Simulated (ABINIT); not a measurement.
**BaF2 (Frankdicksonite): G0W0 with and without spin-orbit coupling**

Wanted: the effect of spin-orbit coupling on the quasiparticle gap of BaF2 (Frankdicksonite).

Method: PBE and many-body steps on it, plane waves, in ABINIT 10.8.3.

### 1. The starting structure

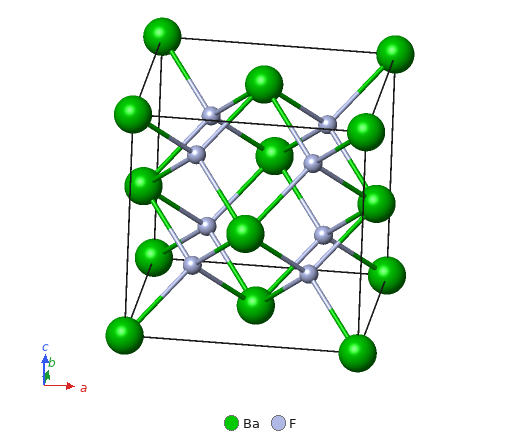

The starting structure, seen slightly off an axis (barium green, fluorine light blue). This picture shows the conventional cell, with its axes. Some periodic images of atoms are drawn too.

The cell and positions come from the Crystallography Open Database and are kept as given unless a step says otherwise. Spin-orbit coupling is left out unless a step names it.

### 2. Empty states on the mesh, 4×4×4 mesh, 56 bands

This step: ABINIT 10.8.3; DFT, PBE, plane waves, norm-conserving pseudopotentials.

The sums over transitions need many empty states on a uniform mesh; this step solves for them.

Contents of run.abi:

```
acell 3*1.0 Angstrom
rprim 
  0.000000000000 3.100050000000 3.100050000000
  3.100050000000 0.000000000000 3.100050000000
  3.100050000000 3.100050000000 0.000000000000
ntypat 2
znucl 56 9
natom 3
typat 1 2 2
xred 
  0.000000000000 0.000000000000 0.000000000000
  0.250000000000 0.250000000000 0.250000000000
  0.750000000000 0.750000000000 0.750000000000
pp_dirpath "pseudos"
pseudos "Ba.upf, F.upf"
ecut 36
ngkpt 4 4 4
nshiftk 1
shiftk 0 0 0
kptopt 1
chksymbreak 0
iscf -2
irdden 1
istwfk *1
nband 56
nbdbuf 4
tolwfr 1e-09
nstep 60
prtvol 0
indata_prefix "in"
outdata_prefix "out"
tmpdata_prefix "tmp"
```

Run with:

```bash
OMP_NUM_THREADS=1 mpirun -n 4 abinit run.abi > log
```

Numbers of over 12 decimals in the logs are rounded to 6 here.

What it wrote:

```text
.Version 10.8.3 of ABINIT. v10.8.2 released Aug 2026.

 Symmetries : space group Fm -3 m (#225); Bravais cF (face-center cubic)
[... echo of the input left out ...]
== DATASET  1 ==================================================================
-   mpi_nproc: 4, omp_nthreads: 1 (-1 if OMP is not activated)

--- !DatasetInfo
iteration_state: {dtset: 1, }
dimensions: {natom: 3, nkpt: 8, mband: 56, nsppol: 1, nspinor: 1, nspden: 1, mpw: 4184, }
cutoff_energies: {ecut:  36.0, pawecutdg:  -1.0, }
[...]
1.32959    1.32959    1.39578    1.39822    1.41841    1.41841    1.46870    1.46870
   1.46870    1.46916    1.46916    1.46916    1.49414    1.49414    1.49414    1.56598
 prteigrs : prtvol=0 or 1, do not print more k-points.

== END DATASET(S) ==============================================================
================================================================================

 -outvars: echo values of variables after computation  --------
            nband          56
             nkpt           8
          spgroup         225
 [... the other variables as echoed above ...]

 Calculation completed.
```

It took 12 s on 4 MPI ranks of Arm Neoverse V1, shared host; peak memory 0.3 GiB; 46 s of CPU time.

This step gave:

| Quantity | Value |
| --- | --- |
| gap | 6.813 eV |
| k of the valence top | -0.25, 0.25, 0 |
| k of the conduction bottom | 0, 0, 0 |
| least direct gap | 6.898 eV |
| k points computed | 8 |
| lowest point of the top converged band, above the valence top | 39.24 eV |

On this mesh the gap is 6.813 eV.

The density comes from a self-consistent run that is not shown.

### 3. Screening, 4×4×4 mesh, 52 bands, screening to 98 eV

The RPA dielectric matrix is built and inverted for each q.

This step: RPA screening on PBE, plane waves, norm-conserving pseudopotentials.

run.abi: that of step 2 with these lines changed.

```diff
@@ -21,10 +21,11 @@
 chksymbreak 0
-iscf -2
-irdden 1
 istwfk *1
-nband 56
-nbdbuf 4
-tolwfr 1e-09
-nstep 60
-prtvol 0
+occopt 1
+irdwfk 1
+optdriver 3
+nband 52
+ecuteps 3.6
+inclvkb 0
+awtr 1
+symchi 1
 indata_prefix "in"
```

What it wrote:

```text
.Version 10.8.3 of ABINIT. v10.8.2 released Aug 2026.

 Symmetries : space group Fm -3 m (#225); Bravais cF (face-center cubic)
[... echo of the input left out ...]
== DATASET  1 ==================================================================
-   mpi_nproc: 4, omp_nthreads: 1 (-1 if OMP is not activated)

--- !DatasetInfo
iteration_state: {dtset: 1, }
dimensions: {natom: 3, nkpt: 8, mband: 52, nsppol: 1, nspinor: 1, nspden: 1, mpw: 4184, }
cutoff_energies: {ecut:  36.0, pawecutdg:  -1.0, }
electrons: {nelect:   2.40000000E+01, charge:   0.00000000E+00, occopt:   1.00000000E+00, tsmear:   1.00000000E-02, }

 SCREENING: Calculation of the susceptibility and dielectric matrices

 Based on a program developped by R.W. Godby, V. Olevano, G. Onida, and L. Reining.
 Incorporated in ABINIT by V. Olevano, G.-M. Rignanese, and M. Torrent.
.Using double precision arithmetic ; gwpc =  8

[... cell and pseudopotentials left out ...]
--------------------------------------------------------------------------------

 ==== K-mesh for the wavefunctions ====
 Number of points in the irreducible wedge :     8
[... list of points left out ...]
 Together with 48 symmetry operations and time-reversal symmetry
 yields    64 points in the full Brillouin Zone.

 ==== Q-mesh for the screening function ====
 Number of points in the irreducible wedge :     8
[... list of points left out ...]
 Together with 48 symmetry operations and time-reversal symmetry
 yields    64 points in the full Brillouin Zone.

 setmesh: FFT mesh size selected  =    30x   30x   30
          total number of points  =        27000

 vcoul_init : cutoff-mode = AUXILIARY_FUNCTION
 q-points for optical limit:   1
     1)      0.000010    0.000020    0.000030

- screening: taking advantage of time-reversal symmetry
- Maximum band index for partially occupied states nbvw = 12
- Remaining bands to be divided among processors   nbcw = 40
- Number of bands treated by each node ~10

 Number of electrons calculated from density =   24.0000; Expected =   24.0000
 average of density, n =  0.059687
 r_s =    1.5874
 omega_plasma =   23.5665 [eV]

 calculating chi0 at frequencies [eV] :
  1    0.000000E+00    0.000000E+00
  2    0.000000E+00    2.356649E+01

--------------------------------------------------------------------------------
  q-point number  1        q = ( 0.000000, 0.000000, 0.000000) [r.l.u.]
--------------------------------------------------------------------------------
[... chi0 elements left out ...]
 For q-point:  0.000010 0.000020 0.000030
  dielectric constant =   2.4341
  dielectric constant without local fields =   2.6571

  Average fulfillment of the sum rule on Im[epsilon] for q-point    1 :     44.69  [%]
[... wings left out ...]
  q-point number  2        q = ( 0.250000, 0.000000, 0.000000) [r.l.u.]
--------------------------------------------------------------------------------
[... chi0 elements left out ...]
  Average fulfillment of the sum rule on Im[epsilon] for q-point    2 :     61.26  [%]

 [... 6 further q-points ...]
```

Wall time 11 s (4 MPI ranks); peak memory 0.66 GiB.

Numbers from this step:

```
ε∞ with local fields, on this mesh, along the program's q direction : 2.434
the same without local fields                                       : 2.657
plasma frequency                                                    : 23.57 eV
plane waves in the screening matrix                                 : 137
```

Local fields lower ε∞ by 8 %.

### 4. Scalar-relativistic

The self-energy is evaluated for the states that the input lists, and the levels follow from it, in one-shot runs by the linearised quasiparticle equation.

This step: G0W0 on PBE, plane waves, norm-conserving pseudopotentials.

run.abi: that of step 3 with these lines changed.

```diff
@@ -24,8 +24,17 @@
 irdwfk 1
-optdriver 3
+optdriver 4
 nband 52
+gwcalctyp 0
+ecutsigx 36
+symsigma 1
+nkptgw 2
+kptgw 
+  -0.2500000000 0.2500000000 0.0000000000
+  0.0000000000 0.0000000000 0.0000000000
+bdgw 
+  11 14
+  10 15
 ecuteps 3.6
-inclvkb 0
-awtr 1
-symchi 1
+irdscr 1
+ppmodel 1
 indata_prefix "in"
```

What it wrote:

```text
.Version 10.8.3 of ABINIT. v10.8.2 released Aug 2026.

 Symmetries : space group Fm -3 m (#225); Bravais cF (face-center cubic)
[... echo of the input left out ...]
== DATASET  1 ==================================================================
-   mpi_nproc: 4, omp_nthreads: 1 (-1 if OMP is not activated)

--- !DatasetInfo
iteration_state: {dtset: 1, }
dimensions: {natom: 3, nkpt: 8, mband: 52, nsppol: 1, nspinor: 1, nspden: 1, mpw: 4184, }
cutoff_energies: {ecut:  36.0, pawecutdg:  -1.0, }
electrons: {nelect:   2.40000000E+01, charge:   0.00000000E+00, occopt:   1.00000000E+00, tsmear:   1.00000000E-02, }

 SIGMA: Calculation of the GW corrections

 Based on a program developped by R.W. Godby, V. Olevano, G. Onida, and L. Reining.
 Incorporated in ABINIT by V. Olevano, G.-M. Rignanese, and M. Torrent.
.Using double precision arithmetic ; gwpc =  8

[... cell and pseudopotentials left out ...]
--------------------------------------------------------------------------------

 ==== K-mesh for the wavefunctions ====
 Number of points in the irreducible wedge :     8
[... list of points left out ...]
 Together with 48 symmetry operations and time-reversal symmetry
 yields    64 points in the full Brillouin Zone.

 ==== Q-mesh for screening function ====
 Number of points in the irreducible wedge :     8
[... list of points left out ...]
 Together with 48 symmetry operations and time-reversal symmetry
 yields    64 points in the full Brillouin Zone.

 vcoul_init : cutoff-mode = AUXILIARY_FUNCTION
 q-points for optical limit:   1
     1)      0.000010    0.000020    0.000030
 setmesh: FFT mesh size selected  =    45x   45x   45
          total number of points  =        91125

 Number of electrons calculated from density =   24.0000; Expected =   24.0000
 average of density, n =  0.059687
 r_s =    1.5874
 omega_plasma =   23.5665 [eV]

 === KS Band Gaps ===
  >>>> For spin  1
   Minimum direct gap =   6.8984 [eV], located at k-point      :   0.0000  0.0000  0.0000
   Fundamental gap    =   6.8134 [eV], Top of valence bands at :  -0.2500  0.2500  0.0000
                                       Bottom of conduction at :   0.0000  0.0000  0.0000
 SIGMA fundamental parameters:
 PLASMON POLE MODEL  1
 number of plane-waves for SigmaX                 4111
 number of plane-waves for SigmaC and W            137
 number of plane-waves for wavefunctions          4111
 number of bands                                    52
 number of independent spin polarizations            1
 number of spinorial components                      1
 number of k-points in IBZ                           8
 number of q-points in IBZ                           8
 number of symmetry operations                      48
 number of k-points in BZ                           64
 number of q-points in BZ                           64
 number of frequencies for dSigma/dE                 9
 frequency step for dSigma/dE [eV]                0.25
 number of omega for Sigma on real axis              0
 max omega for Sigma on real axis  [eV]           0.00
 zcut for avoiding poles [eV]                     0.10

 EPSILON^-1 parameters (SCR file):
 dimension of the eps^-1 matrix on file            137
 dimension of the eps^-1 matrix used               137
 number of plane-waves for wavefunctions          4111
 number of bands                                    52
 number of q-points in IBZ                           8
 number of frequencies                               2
 number of real frequencies                          1
 number of imag frequencies                          1

 matrix elements of self-energy operator (all in [eV])

 Perturbative Calculation

--- !SelfEnergy_ee
iteration_state: {dtset: 1, }
kpoint     : [  -0.250,    0.250,    0.000, ]
spin       : 1
KS_gap     :    8.222
QP_gap     :   11.104
Delta_QP_KS:    2.882
data: !SigmaeeData |
     Band     E0 <VxcDFT>   SigX SigC(E0)      Z dSigC/dE  Sig(E)    E-E0       E
       11   0.418 -21.228 -28.498   5.127   0.797  -0.255 -22.936  -1.709  -1.291
       12   0.740 -22.216 -29.571   5.310   0.794  -0.259 -23.840  -1.624  -0.884
       13   8.962  -8.755  -4.614  -2.711   0.880  -0.136  -7.496   1.259  10.220
       14   9.962 -10.410  -5.462  -2.865   0.874  -0.144  -8.589   1.821  11.783

--- !SelfEnergy_ee
iteration_state: {dtset: 1, }
kpoint     : [   0.000,    0.000,    0.000, ]
spin       : 1
KS_gap     :    6.898
QP_gap     :    9.423
Delta_QP_KS:    2.525
data: !SigmaeeData |
     Band     E0 <VxcDFT>   SigX SigC(E0)      Z dSigC/dE  Sig(E)    E-E0       E
       10   0.655 -22.026 -29.453   5.332   0.794  -0.260 -23.688  -1.662  -1.007
       11   0.655 -22.026 -29.453   5.332   0.794  -0.260 -23.688  -1.662  -1.007
       12   0.655 -22.026 -29.453   5.332   0.794  -0.260 -23.688  -1.662  -1.007
       13   7.553  -7.496  -3.707  -2.819   0.889  -0.125  -6.634   0.863   8.416
       14   9.982  -9.871  -4.780  -2.996   0.878  -0.139  -8.032   1.839  11.821
       15   9.982  -9.871  -4.780  -2.996   0.878  -0.139  -8.032   1.839  11.821

== END DATASET(S) ==============================================================
================================================================================

 -outvars: echo values of variables after computation  --------
           etotal      0.0000000000E+00
            nband          52
             nkpt           8
          spgroup         225
 [... the other variables as echoed above ...]

 Calculation completed.
```

Run time: 5.7 s. Hardware: 4 MPI ranks; peak memory 0.7 GiB.

Numbers from this step:

* G0W0 gap on the points computed: 9.3 eV
* starting gap on the mesh: 6.813 eV
* k of the valence top: -0.25, 0.25, 0
* k of the conduction bottom: 0, 0, 0
* Z at the valence top: 0.794
* Z at the conduction bottom: 0.889
* least direct G0W0 gap on the computed points: 9.423 eV

The gap on the mesh goes from 6.81 eV to 9.30 eV, a correction of +2.49 eV.

### 5. Empty states on the mesh, 4×4×4 mesh, 114 bands

This step: DFT, PBE with spin-orbit coupling, plane waves, norm-conserving pseudopotentials.

run.abi: that of step 4 with these lines changed.

```diff
@@ -16,2 +16,3 @@
 ecut 36
+nspinor 2
 ngkpt 4 4 4
@@ -21,20 +22,10 @@
 chksymbreak 0
+iscf -2
+irdden 1
 istwfk *1
-occopt 1
-irdwfk 1
-optdriver 4
-nband 52
-gwcalctyp 0
-ecutsigx 36
-symsigma 1
-nkptgw 2
-kptgw 
-  -0.2500000000 0.2500000000 0.0000000000
-  0.0000000000 0.0000000000 0.0000000000
-bdgw 
-  11 14
-  10 15
-ecuteps 3.6
-irdscr 1
-ppmodel 1
+nband 114
+nbdbuf 10
+tolwfr 1e-09
+nstep 60
+prtvol 0
 indata_prefix "in"
```

What it wrote:

```text
.Version 10.8.3 of ABINIT. v10.8.2 released Aug 2026.

 Symmetries : space group Fm -3 m (#225); Bravais cF (face-center cubic)
[... echo of the input left out ...]
== DATASET  1 ==================================================================
-   mpi_nproc: 4, omp_nthreads: 1 (-1 if OMP is not activated)

--- !DatasetInfo
iteration_state: {dtset: 1, }
dimensions: {natom: 3, nkpt: 8, mband: 114, nsppol: 1, nspinor: 2, nspden: 1, mpw: 4184, }
cutoff_energies: {ecut:  36.0, pawecutdg:  -1.0, }
[...]
1.46864    1.46864    1.46906    1.46906    1.46906    1.46906    1.46906    1.46906
   1.49283    1.49283    1.49470    1.49470    1.49470    1.49470    1.56534    1.56540
   1.57917    1.57918
 prteigrs : prtvol=0 or 1, do not print more k-points.

== END DATASET(S) ==============================================================
================================================================================

 -outvars: echo values of variables after computation  --------
            nband         114
             nkpt           8
          spgroup         225
 [... the other variables as echoed above ...]

 Calculation completed.
```

Elapsed: 66 s, on 4 MPI ranks; peak memory 0.44 GiB.

Numbers from this step:

```
gap                                                           : 6.801 eV
k of the valence top                                          : -0.25, 0.25, 0
k of the conduction bottom                                    : 0, 0, 0
least direct gap                                              : 6.858 eV
k points computed                                             : 8
lowest point of the top converged band, above the valence top : 39.22 eV
```

On this mesh the gap is 6.801 eV.

The density comes from a self-consistent run that is not shown, made with spin-orbit coupling and fully relativistic files.

(Part 1 of 2 ends here.)

[Paths, hosts, dates, memory and timing lines, banners, echoed tables and standing remarks are left out of the program output.]

[Logs are printed without paths, hosts, clocks, repeated set-up lines and the standing remarks that a program may print on its own settings, such as how far it seeks lower states.]

[Runs of the session that timed out or met a known fault of the program may be left out.]

[Hosts, paths, dates, database ids (printed as entryN), source tags and the programs' standing remarks are cut or masked in the printed files.]

[G0W0 gaps are taken among the corrected bands and points alone; a level outside them can change the order at an edge.]

[Where the unnamed code stands beside ABINIT at settings called matched, ABINIT's density can come from a denser mesh and the files from another edition; pairs whose starting gaps differed by over 0.03 eV were left out, so agreement reads better than it is.]
